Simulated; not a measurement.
# F_i (void) (−1) in a 72-atom cell of GaN (P6_3mc)

Wanted: the geometry of F_i (void) at charge −1 in GaN (P6_3mc), and the states that it brings. We take a cell of 72 host atoms with 1 F put in.

Program: an electronic-structure code. Level of theory: plane-wave PAW DFT, r2SCAN; relaxation and single points of a defect supercell at fixed charge in a uniform background. Results are calculated unless marked as measured.

**1. Set-up**

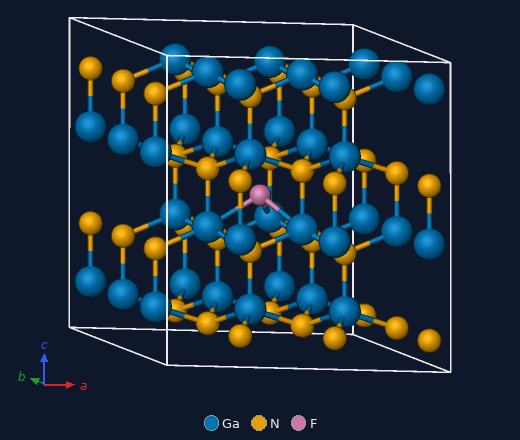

The cell as given, slightly off an axis (gallium blue, nitrogen orange, fluorine pink). Bonds to atoms that aren't drawn are left out.

The cell holds 73 atoms: 36 Ga, 36 N and 1 F. Cell: a = 9.550 Å, b = 9.550 Å, c = 10.368 Å, α = 90.0°, β = 90.0°, γ = 120.0°. It derives from GaN (space group P6_3mc). Nearest the centre at fractional (0.667, 0.667, 0.094): F73 at 0.00 Å, N68 at 2.08 Å, Ga70 at 2.08 Å, N60 at 2.08 Å, Ga62 at 2.08 Å, N36 at 2.08 Å, Ga38 at 2.08 Å, N71 at 2.45 Å. The cell carries charge −1.

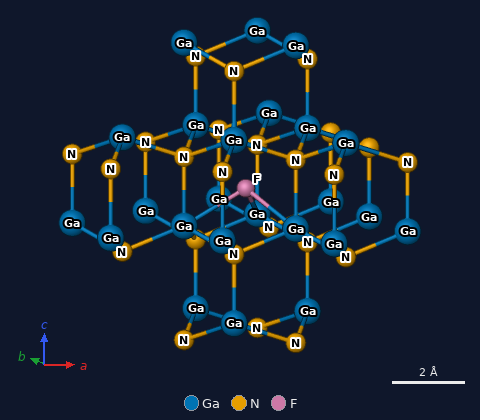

The atoms within 5 Å of the centre.

Coordinates:

```xyz
73
Lattice="9.5498 0.0000 0.0000 -4.7749 8.2704 0.0000 0.0000 0.0000 10.3677" Properties=species:S:1:pos:R:3 pbc="T T T"
Ga    1.5916    0.9189    2.5873
Ga    0.0000    1.8379    5.1792
N     1.5916    0.9189    4.5405
N     0.0000    1.8379    1.9486
Ga    1.5916    0.9189    7.7711
Ga    0.0000    1.8379   10.3630
N     1.5916    0.9189    9.7243
N     0.0000    1.8379    7.1324
Ga    0.0000    3.6757    2.5873
Ga   -1.5916    4.5947    5.1792
N     0.0000    3.6757    4.5405
N    -1.5916    4.5947    1.9486
Ga    0.0000    3.6757    7.7711
Ga   -1.5916    4.5947   10.3630
N     0.0000    3.6757    9.7243
N    -1.5916    4.5947    7.1324
Ga   -1.5916    6.4325    2.5873
Ga   -3.1833    7.3515    5.1792
N    -1.5916    6.4325    4.5405
N    -3.1833    7.3515    1.9486
Ga   -1.5916    6.4325    7.7711
Ga   -3.1833    7.3515   10.3630
N    -1.5916    6.4325    9.7243
N    -3.1833    7.3515    7.1324
Ga    4.7749    0.9189    2.5873
Ga    3.1833    1.8379    5.1792
N     4.7749    0.9189    4.5405
N     3.1833    1.8379    1.9486
Ga    4.7749    0.9189    7.7711
Ga    3.1833    1.8379   10.3630
N     4.7749    0.9189    9.7243
N     3.1833    1.8379    7.1324
Ga    3.1833    3.6757    2.5873
Ga    1.5916    4.5947    5.1792
N     3.1833    3.6757    4.5405
N     1.5916    4.5947    1.9486
Ga    3.1833    3.6757    7.7711
Ga    1.5916    4.5947   10.3630
N     3.1833    3.6757    9.7243
N     1.5916    4.5947    7.1324
Ga    1.5916    6.4325    2.5873
Ga    0.0000    7.3515    5.1792
N     1.5916    6.4325    4.5405
N     0.0000    7.3515    1.9486
Ga    1.5916    6.4325    7.7711
Ga    0.0000    7.3515   10.3630
N     1.5916    6.4325    9.7243
N     0.0000    7.3515    7.1324
Ga    7.9582    0.9189    2.5873
Ga    6.3665    1.8379    5.1792
N     7.9582    0.9189    4.5405
N     6.3665    1.8379    1.9486
Ga    7.9582    0.9189    7.7711
Ga    6.3665    1.8379   10.3630
N     7.9582    0.9189    9.7243
N     6.3665    1.8379    7.1324
Ga    6.3665    3.6757    2.5873
Ga    4.7749    4.5947    5.1792
N     6.3665    3.6757    4.5405
N     4.7749    4.5947    1.9486
Ga    6.3665    3.6757    7.7711
Ga    4.7749    4.5947   10.3630
N     6.3665    3.6757    9.7243
N     4.7749    4.5947    7.1324
Ga    4.7749    6.4325    2.5873
Ga    3.1833    7.3515    5.1792
N     4.7749    6.4325    4.5405
N     3.1833    7.3515    1.9486
Ga    4.7749    6.4325    7.7711
Ga    3.1833    7.3515   10.3630
N     4.7749    6.4325    9.7243
N     3.1833    7.3515    7.1324
F     3.1833    5.5136    0.9720
```

Known beforehand: the electronic dielectric constant, (5.83, 5.83, 6.02), and the static one, (10.10, 10.10, 11.19), computed on the host (DFPT, PBEsol, on the r2SCAN cell), and a cell off the functional's own equilibrium shifts the ionic part.

The cell's shortest repeat is 9.5 Å.

**2. Geometry, r2SCAN**

Each atom starts 0.05 Å or so off its site in a random direction: a symmetric start keeps its symmetry, and would miss off-centre moves and Jahn–Teller distortions. Forces are taken at one point at (¼, ¼, ¼). The cell holds 1 electron more than the neutral one, with a uniform background that keeps it neutral on the whole.

qm1.relax/input.yaml

```yaml
crystal:
  lattice:
    - [3.18327254, 0.0, 0.0]
    - [-1.59163627, 2.75679489, 0.0]
    - [0.0, 0.0, 5.18383161]
  atoms:
    - { symbol: Ga, position: [0.66666667, 0.33333333, 0.49910624] }
    - { symbol: Ga, position: [0.33333333, 0.66666667, 0.99910624] }
    - { symbol: "N", position: [0.66666667, 0.33333333, 0.87589376] }
    - { symbol: "N", position: [0.33333333, 0.66666667, 0.37589376] }
  supercell: [3, 3, 2]
  defects:
    - { interstitial: { symbol: F, position: [0.666667, 0.666667, 0.09375] } }
total_charge: -1
basis:
  ecutwfc: 500
  xc_grid: 2
hamiltonian:
  xc: r2scan
  pseudopotentials: { kind: paw, paw: { folder: soft_1 } }
kpoints:
  mp_grid: { grid: [1, 1, 1], shift: [0.25, 0.25, 0.25] }
scf:
  occupations: { method: fixed }
  max_iter: 100
output:
  forces: true
  charged_corrections: { epsilon: [5.83, 5.83, 6.02], static_epsilon: [10.1, 10.1, 11.19] }
relax:
  f_tol: 0.02
  max_steps: 80
  random_displacement: { amplitude: 0.05, seed: 962 }
checkpoint:
  write: "../qm1.relax.run"
  compress: false
  write_wavefunctions: true
  write_every: 100000
```

The run is started by

```console
> dft run input.yaml --threads 4 --pin off --max-ram 15073MiB --backend cpu --events-out ev --progress --plain --runs-dir out
```

Numbers of over 12 decimals in the logs are rounded to 6 here.

The log of the run:

```text
[... repeated set-up lines and file paths are left out, and long positions are rounded to six places ...]
Engine: dft, x86_64-unknown-linux-gnu
Pseudopotentials: kind: paw
Pseudopotential: Ga, paw, valence charge 13, recommended cutoff 500 eV (meta_gga), soft_1/Ga.paw
Pseudopotential: N, paw, valence charge 5, recommended cutoff 500 eV (meta_gga), soft_1/N.paw
Pseudopotential: F, paw, valence charge 7, recommended cutoff 500 eV (meta_gga), soft_1/F.paw
Functional definition: r2SCAN
  parameter k0 = 0.174
  parameter k1 = 0.065
  parameter a1 = 4.9479
  exchange = r2scan_x(k0 = k0, k1 = k1, a1 = a1)
  correlation = r2scan_c
Crystal: 73 atoms, lattice volume = 818.845 Å³
Basis set: ecut = 500 eV, 20899 PW (Γ), exchange–correlation on 144×144×160 points (8 copies of the dense FFT grid, shifted against one another)
Bands: 401, of which v1, the nominal top of the filled ones, is band 328 counted from 1 (327 counted from 0)
Symmetry: 1 space group operations
k-points: 1
Non-local potential: Ga, projectors of the file, l = 0: 2, l = 1: 2, l = 2: 3, l = 3: 1
Non-local potential: N, projectors of the file, l = 0: 2, l = 1: 2, l = 2: 1
Non-local potential: F, projectors of the file, l = 0: 2, l = 1: 2, l = 2: 1
PAW form: soft (Blöchl's): semilocal exchange-correlation on the pseudo side does not see the compensation charge
PAW frozen core: Ga, regenerated for the run's functional (the file was generated under x = pbe(κ = 0.804, μ = 0.219515), c = pbe(β = 0.066725))
PAW frozen core: N, regenerated for the run's functional (the file was generated under x = pbe(κ = 0.804, μ = 0.219515), c = pbe(β = 0.066725))
PAW frozen core: F, regenerated for the run's functional (the file was generated under x = pbe(κ = 0.804, μ = 0.219515), c = pbe(β = 0.066725))
PAW one-centre angular grid: Ga, 590 points (default); XC on 160 Gauss nodes
PAW one-centre angular grid: N, 302 points (default); XC on 160 Gauss nodes
PAW one-centre angular grid: F, 302 points (default); XC on 160 Gauss nodes
Initial density: superposition of atomic densities (chi_scale 0.1, normalization cell, long waves kept (reshape's long-wave potential 0.80 eV rms))
Initial wavefunctions: pseudopotential atomic-orbital guess
Functional: x = r2scan, c = r2scan; τ floored in thin density (d = 2e-4 eV/Å³)
SCF iter   1: F=—  HF=-151185.874227 eV  |F-HF|=—  |Δ(HF+E_count)|=         —  Δρ=1.92e-1  dr2=4.75e2  dr2_τ=1.83e1  ethr=3.10e-3  ⟨swp⟩=4.0  Hψ=1070  notcnv=0  defer=71
preconditioner: auto → Resta (q_TF=auto, 2.629 Å⁻¹)  ε∞=4.5  [insulator: Δε(μ)=0.261 eV  Ē_g=17.803 eV  n_scr=236 (ndim 8)  ℏωp=33.2 eV  f_vac=0.000  ε∞_Penn≈4.5]
SCF iter   2: F=—  HF=-151165.527331 eV  |F-HF|=—  |Δ(HF+E_count)|=    2.03e1  Δρ=1.19e-1  dr2=7.49e1  dr2_τ=1.11e1  ethr=3.10e-3  ⟨swp⟩=4.0  Hψ=1437  notcnv=0  defer=70
SCF iter   3: F=—  HF=-151149.334970 eV  |F-HF|=—  |Δ(HF+E_count)|=    1.62e1  Δρ=5.92e-2  dr2=2.21e1  dr2_τ=6.67e-1  ethr=3.10e-3  ⟨swp⟩=4.0  Hψ=1107  notcnv=0  defer=70
SCF iter   4: F=—  HF=-151145.211093 eV  |F-HF|=—  |Δ(HF+E_count)|=    4.12e0  Δρ=2.23e-2  dr2=2.33e0  dr2_τ=1.75e-1  ethr=3.10e-3  ⟨swp⟩=4.0  Hψ=1110  notcnv=0  defer=71
SCF iter   5: F=—  HF=-151144.982974 eV  |F-HF|=—  |Δ(HF+E_count)|=   2.28e-1  Δρ=7.59e-3  dr2=4.76e-1  dr2_τ=4.62e-2  ethr=3.56e-4  ⟨swp⟩=4.0  Hψ=773  notcnv=0  defer=70
SCF iter   6: F=—  HF=-151144.862985 eV  |F-HF|=—  |Δ(HF+E_count)|=   1.20e-1  Δρ=1.98e-3  dr2=2.97e-2  dr2_τ=1.45e-3  ethr=7.25e-5  ⟨swp⟩=2.0  Hψ=768  notcnv=0  defer=71
SCF iter   7: F=—  HF=-151144.865861 eV  |F-HF|=—  |Δ(HF+E_count)|=   2.88e-3  Δρ=1.41e-3  dr2=1.42e-2  dr2_τ=7.31e-4  ethr=4.52e-6  ⟨swp⟩=3.0  Hψ=669  notcnv=0  defer=71
SCF iter   8: F=—  HF=-151144.862282 eV  |F-HF|=—  |Δ(HF+E_count)|=   3.58e-3  Δρ=5.23e-4  dr2=2.18e-3  dr2_τ=9.54e-5  ethr=2.16e-6  ⟨swp⟩=2.0  Hψ=664  notcnv=0  defer=71
SCF iter   9: F=—  HF=-151144.862268 eV  |F-HF|=—  |Δ(HF+E_count)|=   1.43e-5  Δρ=1.43e-4  dr2=1.87e-4  dr2_τ=9.02e-6  ethr=3.32e-7  ⟨swp⟩=2.0  Hψ=662  notcnv=0  defer=67
SCF iter  10: F=—  HF=-151144.862238 eV  |F-HF|=—  |Δ(HF+E_count)|=   3.03e-5  Δρ=4.40e-5  dr2=1.86e-5  dr2_τ=2.48e-6  ethr=2.84e-8  ⟨swp⟩=3.0  Hψ=664  notcnv=0  defer=69
SCF iter  11: F=-151144.862236 eV  HF=-151144.862236 eV  |F-HF|=2.86e-7  |Δ(HF+E_count)|=   1.40e-6  Δρ=1.14e-5  dr2=9.07e-7  dr2_τ=1.08e-7  ethr=1.52e-9  ⟨swp⟩=4.0  Hψ=1064  notcnv=0
SCF 1 converged in 11 iterations: F = -151144.862236 eV  dr2 = 9.07e-7
  greatest PAW one-centre occupation: 0.995 electrons in one spin orbital (limit 2), on the Ga atom at site 37 (counted from 0), in its partial waves of l = 2
relax step   1: F+E_penalty+E_count = -151144.86223583 eV  Δ(F+E_penalty+E_count) = +0.000e0 eV  max|allowed force component| = 3.888e0 eV/Å  Δτ_max = 0.0000 Å  (11 SCF iters, dr2 threshold 1.00e-5 eV, accepted)
[... the SCF cycles and remarks between the steps are left out from here to the last step ...]
relax step   2: F+E_penalty+E_count = -151147.19616720 eV  Δ(F+E_penalty+E_count) = -2.334e0 eV  max|allowed force component| = 1.135e0 eV/Å  Δτ_max = 0.1537 Å  (6 SCF iters, dr2 threshold 1.00e-4 eV, accepted)
relax step   3: F+E_penalty+E_count = -151147.75812644 eV  Δ(F+E_penalty+E_count) = -5.620e-1 eV  max|allowed force component| = 3.322e-1 eV/Å  Δτ_max = 0.1720 Å  (6 SCF iters, dr2 threshold 8.05e-5 eV, accepted)
relax step   4: F+E_penalty+E_count = -151147.77498420 eV  Δ(F+E_penalty+E_count) = -1.686e-2 eV  max|allowed force component| = 3.226e-2 eV/Å  Δτ_max = 0.0383 Å  (5 SCF iters, dr2 threshold 9.40e-6 eV, accepted)
SCF iter   1: F=—  HF=-151147.773005 eV  |F-HF|=—  |Δ(HF+E_count)|=         —  Δρ=8.07e-4  dr2=1.88e-3  dr2_τ=6.60e-3  ethr=4.62e-6  ⟨swp⟩=4.0  Hψ=908  notcnv=0  defer=71
SCF iter   2: F=—  HF=-151147.774644 eV  |F-HF|=—  |Δ(HF+E_count)|=   1.64e-3  Δρ=4.22e-4  dr2=5.15e-4  dr2_τ=8.50e-6  ethr=2.86e-7  ⟨swp⟩=2.0  Hψ=768  notcnv=0  defer=71
SCF iter   3: F=—  HF=-151147.774682 eV  |F-HF|=—  |Δ(HF+E_count)|=   3.78e-5  Δρ=5.14e-5  dr2=1.73e-5  dr2_τ=1.93e-6  ethr=7.85e-8  ⟨swp⟩=2.0  Hψ=662  notcnv=0  defer=67
SCF iter   4: F=—  HF=-151147.775196 eV  |F-HF|=—  |Δ(HF+E_count)|=   5.14e-4  Δρ=2.53e-5  dr2=4.34e-6  dr2_τ=5.49e-7  ethr=2.63e-9  ⟨swp⟩=2.0  Hψ=660  notcnv=0  defer=67
SCF iter   5: F=—  HF=-151147.775196 eV  |F-HF|=—  |Δ(HF+E_count)|=   4.20e-7  Δρ=8.60e-6  dr2=5.23e-7  dr2_τ=3.46e-8  ethr=6.62e-10  ⟨swp⟩=2.0  Hψ=659  notcnv=0  defer=67
SCF iter   6: F=-151147.775196 eV  HF=-151147.775196 eV  |F-HF|=3.67e-9  |Δ(HF+E_count)|=   7.46e-8  Δρ=2.45e-6  dr2=3.35e-8  dr2_τ=3.08e-9  ethr=1.52e-11  ⟨swp⟩=4.0  Hψ=1247  notcnv=0
SCF 5 converged in 6 iterations: F = -151147.775196 eV  dr2 = 3.35e-8
relax step   5: F+E_penalty+E_count = -151147.77519585 eV  Δ(F+E_penalty+E_count) = -2.116e-4 eV  max|allowed force component| = 8.692e-3 eV/Å  Δτ_max = 0.0058 Å  (6 SCF iters, accepted)
NSCF: frozen V_eff on 1 k-points
the band table was solved once a step of the walk had ended and its energy, with any forces and stress, was formed, with the checks that follow a solve (1504 applications of the Hamiltonian). They found nothing against the state; [...]
iter 1 solved again at ethr=5.11e-12 eV; its pass at ethr=3.10e-3 eV (dr2=3.35e-8 eV) is discarded
SCF iter   1: F=—  HF=-151147.775196 eV  |F-HF|=—  |Δ(HF+E_count)|=         —  Δρ=2.45e-6  dr2=3.35e-8  dr2_τ=3.08e-9  ethr=5.11e-12  ⟨swp⟩=2.0  Hψ=1437  notcnv=0
SCF iter   2: F=-151147.775196 eV  HF=-151147.775196 eV  |F-HF|=1.11e-8  |Δ(HF+E_count)|=   9.52e-9  Δρ=1.31e-6  dr2=9.54e-9  dr2_τ=5.00e-10  ethr=5.11e-12  ⟨swp⟩=3.0  Hψ=1060  notcnv=0
SCF 6 converged in 2 iterations: F = -151147.775196 eV  dr2 = 9.54e-9
NSCF: frozen V_eff on 1 k-points
the band table was solved once a step of the walk had ended and its energy, with any forces and stress, was formed, with the checks that follow a solve (1124 applications of the Hamiltonian). They found nothing against the state; [...]
SCF converged after 2 iterations
Free energy (F): -151147.775196 eV
Harris-Foulkes:  -151147.775196 eV  (|F-HF|=1.11e-8)
Internal energy: -151147.775196 eV  (E = F + TS)
E sigma→0 (E₀):  -151147.775196 eV
Fermi energy:    9.306986 eV
--- Per-component energies (eV) ---
  E_band       = -484.856672
  E_kinetic    = 8884.577287
  E_local      = -51425.581152  (includes V_loc(G=0)·N_el)
  E_nonlocal   = -1816.586090
  E_hartree    = 32562.607378
  E_xc         = -4261.752465
  E_vxc        = -5172.675282  (∫ρ·V_xc dr)
  E_paw        = -77305.636717  (= ΣΔE_a)
  E_vpaw       = -16363.036536  (= ΣTr[D̂ρ^β])
  E_aug_tail   = 0.001186  (compensation charges beyond the density's cutoff)
  E_vtau       = 283.229272  (kinetic-family band-sum trace: ∫τ·v_τ [+ j·A + Jᵃ·Aᵃ] dr)
  E_ewald      = -57760.798547
  E_core_change = -24.606077  (= ΣΔE_core)
  E_smearing   = -0.000000  (= −TS)
  E_closure    = 0.000000  (closes the sum)
  E_deformation_potential = -18.203478  (in the stress; not in F)
  Σ components = -151147.775196   (vs F -151147.775196, Δ=0.00e0)
--- Forces (eV/Å), atoms counted from 1 ---
  atom   1  Ga     0.00034739    -0.00580631     0.00109646
  atom   2  Ga    -0.00144893     0.00136810     0.00159192
  [... 33 atoms left out ...]
  atom  36  N      0.00469060    -0.00226544    -0.00102644
  [... 1 atom left out ...]
  atom  38  Ga    -0.00084005     0.00871250    -0.00095282
  [... 2 atoms left out ...]
  atom  41  Ga    -0.00058511    -0.00346364    -0.00076405
  [... 18 atoms left out ...]
  atom  60  N     -0.00305200     0.00027079     0.00006293
  [... 1 atom left out ...]
  atom  62  Ga     0.00079173     0.00448588    -0.00302745
  [... 2 atoms left out ...]
  atom  65  Ga    -0.00052349    -0.00166983    -0.00126603
  [... 2 atoms left out ...]
  atom  68  N     -0.00369615     0.00012456     0.00307542
  [... 1 atom left out ...]
  atom  70  Ga     0.00134584    -0.00259231     0.00120295
  atom  71  N      0.00175812     0.00659371     0.00049650
  [... 1 atom left out ...]
  atom  73  F     -0.00153872     0.00455222     0.00041400
  max |Σ_I F_I| component: 2.10e-3 eV/Å
--- Charged-cell corrections in eV (Makov–Payne, q = -1.000 e, ε = [10.100, 10.100, 11.190]) ---
  F (periodic)     = -151147.775196  (uncorrected; the corrections below are reported, never added to it)
  E_corr1          = +0.209877  (monopole, q²α_M/2ε̄L, of the cell on which ε is isotropic)
  F Makov-Payne    = -151147.565319  (F + E_corr1; no measured alignment; for a localised charge, not one spread in a band: unchecked)
  no potential alignment in this run, which stands beside a crystal: run the host's input off dft write-host-input, and read the two finished runs by dft place-levels (neither reads a slab, a wire or a sheet, whose cell leaves a vacuum)
--- Band table (eV) ---
  k-point 0: bands = ["-15.5138", "-7.0544", "-6.8676", "-6.8086", [... 393 left out ...] "18.7870", "18.9224", "19.0657", "19.1841"]
--- Relaxed structure (5 steps of the walk, 5 accepted, 0 SCFs on fresh bases) ---
  F+E_penalty+E_count = -151147.77519585 eV   max|allowed force component| = 8.692e-3 eV/Å
  atoms:
    - { symbol: Ga, position: [0.222284, 0.111455, 0.248951] }
    - { symbol: Ga, position: [0.111378, 0.222354, 0.502647] }
    [... 33 atoms left out ...]
    - { symbol: N, position: [0.432873, 0.549512, 0.195564] }
    [... 1 atom left out ...]
    - { symbol: Ga, position: [0.447011, 0.556723, 1.000753] }
    [... 2 atoms left out ...]
    - { symbol: Ga, position: [0.556744, 0.776931, 0.249340] }
    [... 18 atoms left out ...]
    - { symbol: N, position: [0.783894, 0.549793, 0.195128] }
    [... 1 atom left out ...]
    - { symbol: Ga, position: [0.776432, 0.556878, 1.000351] }
    [... 2 atoms left out ...]
    - { symbol: Ga, position: [0.887515, 0.776911, 0.249207] }
    [... 2 atoms left out ...]
    - { symbol: N, position: [0.784086, 0.900605, 0.195465] }
    [... 1 atom left out ...]
    - { symbol: Ga, position: [0.776364, 0.886197, 1.000670] }
    - { symbol: N, position: [0.897686, 0.782210, 0.931698] }
    [... 1 atom left out ...]
    - { symbol: F, position: [0.666666, 0.666624, 0.074403] }
```

Wall time 2 min (4 threads of Intel Xeon Platinum 8559C (Emerald Rapids), shared host); peak memory 2.9 GiB; 7.3 min of CPU time.

Step by step:

```csv
step,energy less that of the first step (eV),largest force component (eV/Å)
1,0.0000,3.8876
2,-2.3339,1.1348
3,-2.8959,0.3322
4,-2.9127,0.0323
5,-2.9130,0.0087
```

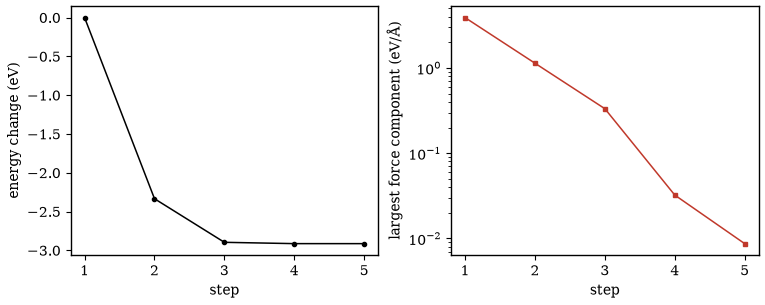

Energy and largest force along the relaxation.

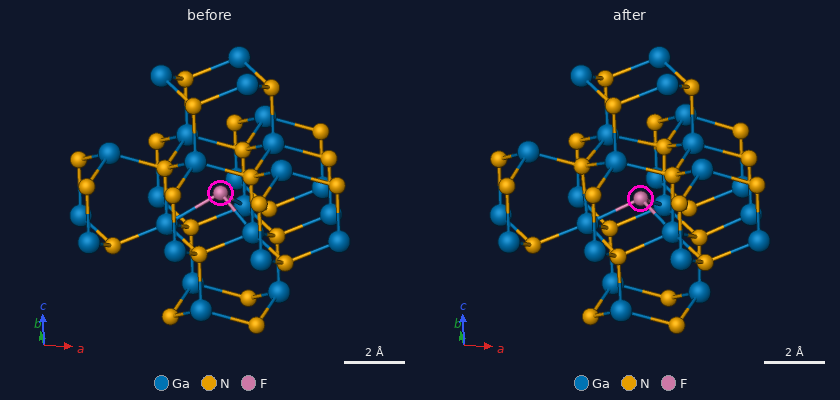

Before and after: the atoms that start within 5 Å of the centre. F73, which moves most, is ringed if it is among them.

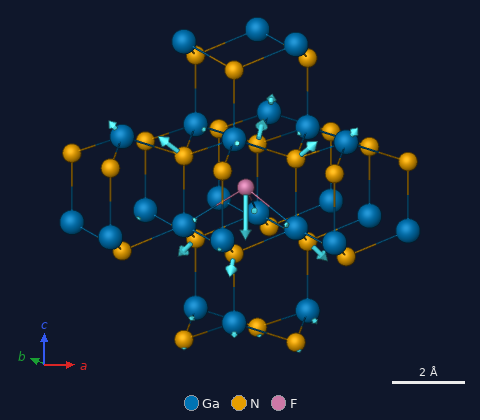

Displacements in the relaxation from the typed sites near the centre, exaggerated, the mean shift taken out; the longest in the cell stands for 0.20 Å.

The atoms that moved most (Å, from the sites as typed, ahead of the random displacement, the mean shift of all atoms taken out):

```csv
atom,dx,dy,dz,length
F73,-0.001,-0.001,-0.205,0.205
N36,-0.083,-0.051,0.075,0.123
N68,0.003,0.096,0.074,0.121
N60,0.085,-0.048,0.070,0.120
N39,-0.001,-0.075,-0.068,0.101
N71,0.062,0.036,-0.069,0.099
N47,-0.065,0.034,-0.065,0.098
Ga9,-0.030,-0.019,0.041,0.054
```

The largest force component ends at 0.0087 eV/Å, within the tolerance of 0.02 eV/Å. The energy fell by 2.91 eV, counted from the randomly displaced start.

Neighbours of F73 at the end:

```csv
atom,distance (Å)
Ga70,1.970
Ga38,1.971
Ga62,1.971
N60,2.305
N36,2.306
N68,2.307
N47,2.415
N71,2.416
N39,2.417
```

(Continued in part 2 of 2.)

[Logs are printed without paths, hosts, clocks, repeated set-up lines and the standing remarks that a program may print on its own settings, such as how far it seeks lower states.]

[Hosts, paths, dates, database ids (printed as entryN), source tags and the programs' standing remarks are cut or masked in the printed files.]

[A defect's name tells the site on which it was built; relaxed atoms can leave that site.]

[For some hosts the program warned that the k-mesh of the response run may be too coarse for force constants and the static dielectric constant; such warnings are not shown here.]
